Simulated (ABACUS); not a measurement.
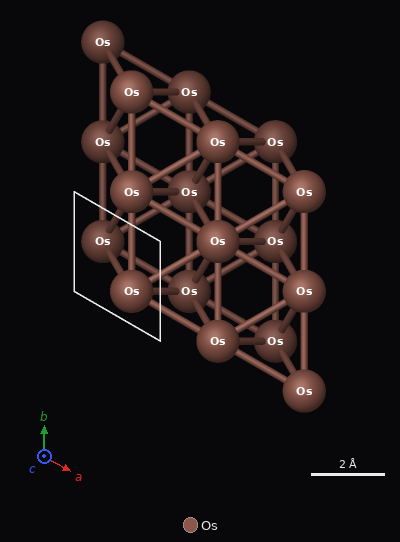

**Figure 1.** The input geometry (ball-and-stick view of the cell of the calculation, repeated 3 × 3 × 1, along the c axis).

# Band-structure run of Os (part 1 of 2)

System: Os (P6₃/mmc, 2 atoms in the cell).
Method: Kohn-Sham DFT of a periodic cell, PBE, spin-orbit coupling, PseudoDojo NC FR 0.4 PBE stringent, no spin polarisation (ABACUS 3.10.1).

The structure derives from an entry of the Crystallography Open Database. It belongs to a series of runs on one base structure; here: bands on the converged density.

Output:
```
ABACUS v3.10.1

               Atomic-orbital Based Ab-initio Computation at UStc

 ------------------------------------------------------------------------------------

 READING GENERAL INFORMATION
                           global_out_dir = OUT.Os/
                           global_in_card = INPUT
                               pseudo_dir = ./
                              orbital_dir = ./
                                    DSIZE = 4
                                    GSIZE = 1

 READING UNITCELL INFORMATION
                                    ntype = 1
                  lattice constant (Bohr) = 5.1667
              lattice constant (Angstrom) = 2.7341

 READING ATOM TYPE 1
                               atom label = Os
                      L=0, number of zeta = 3
                      L=1, number of zeta = 2
                      L=2, number of zeta = 2
                      L=3, number of zeta = 1
             number of atom for this type = 2
               magnetization of element 1 = [ 0, 0, 0 ]

                        TOTAL ATOM NUMBER = 2
CARTESIAN COORDINATES ( UNIT =       5.166700197300 Bohr ).
    atom                   x                   y                   z     mag                  vx                  vy                  vz
tauc_Os1            0.5000000000        0.2886751346        1.1849511722  0.0000        0.0000000000        0.0000000000        0.0000000000
tauc_Os2           -0.0000000001        0.5773502692        0.3949837241  0.0000        0.0000000000        0.0000000000        0.0000000000

                          Volume (Bohr^3) = 188.716
                             Volume (A^3) = 27.9648

 Lattice vectors: (Cartesian coordinate: in unit of a_0)
                   +1                  +0                  +0
                 -0.5           +0.866025                  +0
                   +0                  +0            +1.57993
 Reciprocal vectors: (Cartesian coordinate: in unit of 2 pi/a_0)
                   +1            +0.57735                  -0
                   -0             +1.1547                  -0
                   +0                  -0           +0.632937
 The esolver type has been set to : ksdft_lcao

                PAO radial cut off (Bohr) = 10

 Read in pseudopotential file is Os.upf
                     pseudopotential type = NC
          exchange-correlation functional = PBE
                 nonlocal core correction = 1
                        valence electrons = 16
                                     lmax = 3
                           number of zeta = 6
                     number of projectors = 14
                           L of projector = 0
                           L of projector = 0
                           L of projector = 1
                           L of projector = 1
                           L of projector = 1
                           L of projector = 1
                           L of projector = 2
                           L of projector = 2
                           L of projector = 2
                           L of projector = 2
                           L of projector = 3
                           L of projector = 3
                           L of projector = 3
                           L of projector = 3
     initial pseudo atomic orbital number = 40

 SETUP THE ELECTRONS NUMBER
            electron number of element Os = 16
      total electron number of element Os = 32
            AUTOSET number of electrons:  = 32
                           occupied bands = 32
                                   NLOCAL = 104
                                   NBANDS = 52
                                   NBANDS = 52
                                   NLOCAL = 104

%%%%%%%%%%%%%%%%%%%%%%%%%%%%%%%%%%%%%%%%%%%%%%%%%%%%%%%%%%%%%%%%%%%%%%%%%%%%%%%%%%%%%%%%%%%%%%%%%%%%%%%%%%
 Warning: the number of valence electrons in pseudopotential > 8 for Os: [Xe] 4f14 5d6 6s2
 Pseudopotentials with additional electrons can yield (more) accurate outcomes, but may be less efficient.
 If you're confident that your chosen pseudopotential is appropriate, you can safely ignore this warning.
%%%%%%%%%%%%%%%%%%%%%%%%%%%%%%%%%%%%%%%%%%%%%%%%%%%%%%%%%%%%%%%%%%%%%%%%%%%%%%%%%%%%%%%%%%%%%%%%%%%%%%%%%%

 SETUP THE PLANE WAVE BASIS
 energy cutoff for charge/potential (unit:Ry) = 400
            fft grid for charge/potential = [ 36, 36, 54 ]
                        fft grid division = [ 4, 4, 2 ]
        big fft grid for charge/potential = [ 9, 9, 27 ]
                                     nbxx = 567
                                     nrxx = 18144

 SETUP PLANE WAVES FOR CHARGE/POTENTIAL
                    number of plane waves = 25563
                         number of sticks = 745

 PARALLEL PW FOR CHARGE/POTENTIAL
     PROC   COLUMNS(POT)             PW
        1            186           6390
        2            186           6390
        3            186           6390
        4            187           6393
 --------------- sum -------------------
        4            745          25563
                            number of |g| = 1136
                                  max |g| = 270.422
                                  min |g| = 4

----------- Double Check Mixing Parameters Begin ------------
mixing_type: broyden
mixing_beta: 0.4
mixing_gg0: 1
mixing_gg0_min: 0.1
mixing_beta_mag: 1.6
mixing_gg0_mag: 0
mixing_ndim: 8
----------- Double Check Mixing Parameters End ------------

 SETUP K-POINTS
                                    nspin = 4
                                   nkstot = 93
K-POINTS DIRECT COORDINATES
 KPOINTS    DIRECT_X    DIRECT_Y    DIRECT_Z  WEIGHT
       1  0.00000000  0.00000000  0.00000000  1.0000
       2  0.05000000  0.00000000  0.00000000  1.0000
       3  0.10000000  0.00000000  0.00000000  1.0000
       4  0.15000000  0.00000000  0.00000000  1.0000
       5  0.20000000  0.00000000  0.00000000  1.0000
       6  0.25000000  0.00000000  0.00000000  1.0000
       7  0.30000000  0.00000000  0.00000000  1.0000
       8  0.35000000  0.00000000  0.00000000  1.0000
       9  0.40000000  0.00000000  0.00000000  1.0000
      10  0.45000000  0.00000000  0.00000000  1.0000
      11  0.50000000  0.00000000  0.00000000  1.0000
      12  0.48333333  0.03333333  0.00000000  1.0000
      13  0.46666667  0.06666667  0.00000000  1.0000
      14  0.45000000  0.10000000  0.00000000  1.0000
      15  0.43333333  0.13333333  0.00000000  1.0000
      16  0.41666666  0.16666666  0.00000000  1.0000
      17  0.40000000  0.20000000  0.00000000  1.0000
      18  0.38333333  0.23333333  0.00000000  1.0000
      19  0.36666666  0.26666666  0.00000000  1.0000
      20  0.35000000  0.30000000  0.00000000  1.0000
      21  0.33333333  0.33333333  0.00000000  1.0000
      22  0.30000000  0.30000000  0.00000000  1.0000
      23  0.26666666  0.26666666  0.00000000  1.0000
      24  0.23333333  0.23333333  0.00000000  1.0000
      25  0.20000000  0.20000000  0.00000000  1.0000
      26  0.16666666  0.16666666  0.00000000  1.0000
      27  0.13333333  0.13333333  0.00000000  1.0000
      28  0.10000000  0.10000000  0.00000000  1.0000
      29  0.06666667  0.06666667  0.00000000  1.0000
      30  0.03333333  0.03333333  0.00000000  1.0000
[... 63 further k points ...]

           k-point number in this process = 93
       minimum distributed K point number = 93

[... K-POINTS CARTESIAN COORDINATES: 93 rows ...]

[... K-POINTS DIRECT COORDINATES: 93 rows ...]

 SETUP PLANE WAVES FOR WAVE FUNCTIONS
     energy cutoff for wavefunc (unit:Ry) = 100
              fft grid for wave functions = [ 36, 36, 54 ]
                    number of plane waves = 4115
                         number of sticks = 211

 PARALLEL PW FOR WAVE FUNCTIONS
     PROC   COLUMNS(POT)             PW
        1             53           1029
        2             53           1031
        3             53           1031
        4             52           1024
 --------------- sum -------------------
        4            211           4115

 SET NONLOCAL PSEUDOPOTENTIAL PROJECTORS
 max number of nonlocal projetors among all species is 14

 -------------------------------------------
 NONSELF-CONSISTENT
 -------------------------------------------

 SETUP SEARCHING RADIUS FOR PROGRAM TO SEARCH ADJACENT ATOMS
                  longest orb rcut (Bohr) = 7
   longest nonlocal projector rcut (Bohr) = 2.3
                     search radius (Bohr) = 18.6
              searching radius is (Bohr)) = 18.6
         searching radius unit is (Bohr)) = 5.17
                         PeriodicBoundary = 1
                        Radius(unit:lat0) = 3.6
                                   glayer = [ 6, 6, 4 ]
                             glayer_minus = [ 5, 5, 3 ]

Find the coordinate range of the input atom(unit:lat0).
                                  min_tau = [ -7.5, -4.04, -4.34 ]
                                  max_tau = [ 8, 4.91, 5.92 ]
                                BoxNumber = [ 11, 11, 7 ]

 SETUP EXTENDED REAL SPACE GRID FOR GRID INTEGRATION
                          real space grid = [ 36, 36, 54 ]
                 big cell numbers in grid = [ 9, 9, 27 ]
             meshcell numbers in big cell = [ 4, 4, 2 ]
                        extended fft grid = [ 15, 15, 24 ]
                dimension of extened grid = [ 40, 40, 76 ]
                            UnitCellTotal = 75
              Atom number in sub-FFT-grid = 2
    Local orbitals number in sub-FFT-grid = 104
                                ParaV.nnr = 306904

                                 init_chg = file
 try to read charge from file
 Read in the charge density: OUT.Os//Os-CHARGE-DENSITY.restart

 LCAO ALGORITHM --------------- ION=   1  ELEC=   1--------------------------------
[... levels at 93 k points of this process ...]

total magnetism (Bohr mag/cell)	-8.78741e-14	-7.63508e-13	1.12489e-12
       absolute magnetism (Bohr mag/cell) = 1.56077e-12

 Density error is 0.00000000000
----------------------------------------------------------
     Energy           Rydberg                 eV
----------------------------------------------------------
 E_KohnSham     -405.1876499638      -5512.8607987374
 E_KS(sigma->0) -405.1873732168      -5512.8570334006
 E_Harris       -405.1876499638      -5512.8607987374
 E_band         -9.4140118469        -128.0842021575
 E_one_elec     -42.6555143705       -580.3580465593
 E_Hartree      45.0684922870        613.1882953719
 E_xc           -82.8404136506       -1127.1016503256
 E_Ewald        -324.7596607356      -4418.5818665508
 E_entropy(-TS) -0.0005534941        -0.0075306737
 E_descf        0.0000000000         0.0000000000
 E_exx          0.0000000000         0.0000000000
 E_Fermi        1.9347791219         26.3240204291
----------------------------------------------------------

 charge density convergence is achieved
 final etot is -5512.8607987 eV
 EFERMI = 26.324020429 eV

 STATE ENERGY(eV) AND OCCUPATIONS    NSPIN == 4
 1/93 kpoint (Cartesian) = 0.0000 0.0000 0.0000 (807 pws)
       1       -60.3692      0.0107527
       2       -60.3692      0.0107527
       3       -60.2528      0.0107527
       4       -60.2528      0.0107527
       5       -27.9858      0.0107527
       6       -27.9858      0.0107527
       7       -27.7261      0.0107527
       8       -27.7261      0.0107527
       9       -16.7532      0.0107527
      10       -16.7532      0.0107527
      11       -15.9967      0.0107527
      12       -15.9967      0.0107527
      13       -15.7832      0.0107527
      14       -15.7832      0.0107527
      15       -15.7524      0.0107527
      16       -15.7524      0.0107527
      17        15.3435      0.0107527
      18        15.3435      0.0107527
      19        18.4582      0.0107527
      20        18.4582      0.0107527
      21        22.8108      0.0107527
      22        22.8108      0.0107527
      23        23.2577      0.0107527
      24        23.2577      0.0107527
      25        23.5187      0.0107527
      26        23.5187      0.0107527
      27        23.6379      0.0107527
      28        23.6379      0.0107527
      29        24.5259      0.0107527
      30        24.5259      0.0107527
      31        24.7258      0.0107527
      32        24.7258      0.0107527
      33        25.0950      0.0107527
      34        25.0950      0.0107527
      35        26.2548     0.00859904
      36        26.2548     0.00859904
      37        27.6794    1.81402e-14
      38        27.6794    1.81402e-14
      39        28.2822    1.05422e-19
      40        28.2822    1.05422e-19
      41        35.3658    3.12919e-81
      42        35.3658    3.12919e-81
      43        39.8015        0.00000
      44        39.8015        0.00000
      45        42.0899        0.00000
      46        42.0899        0.00000
      47        43.3304        0.00000
      48        43.3304        0.00000
      49        47.3764        0.00000
      50        47.3764        0.00000
      51        48.4554        0.00000
      52        48.4554        0.00000
```

The ABACUS run behind this: 2 atoms in its input, one SCF iteration, on 4 MPI ranks of Intel Xeon Gold 6455B (Sapphire Rapids). The command was `OMP_NUM_THREADS=1 mpirun -np 4 abacus > log`.
